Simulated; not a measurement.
# Atoms in CaTl

CaTl (space group Pm3̄m, No. 221), a = 3.819 Å. This is the relaxed structure, by PBEsol.

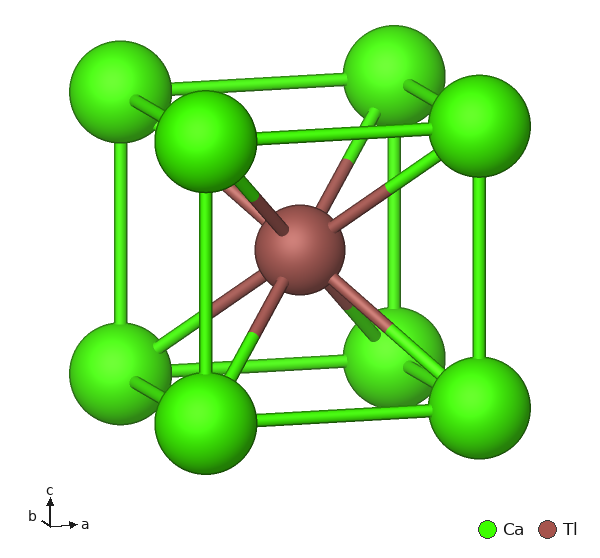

An atom on a face belongs half to this cell, one on an edge a quarter and one at a corner an eighth, since the neighbouring cells share it. That gives:

| element | place | drawn | share of each | atoms |
| --- | --- | --- | --- | --- |
| Ca | at a corner | 8 | 1/8 | 1 |
| Tl | inside | 1 | 1 | 1 |

So the cell holds 1 Ca and 1 Tl, which is one formula unit of CaTl.

Its volume is 55.70 Å³ and the atoms in it weigh 244.46 u, so the density is 244.46 × 1.6605 / 55.70 = 7.29 g/cm³.

The run (cell relaxation, PBEsol, CaTl, 2 atoms, k-mesh 12×12×12, cutoff 420 eV) took 3.9 s on 4 threads of Intel Xeon Platinum 8488C (Sapphire Rapids), shared host.
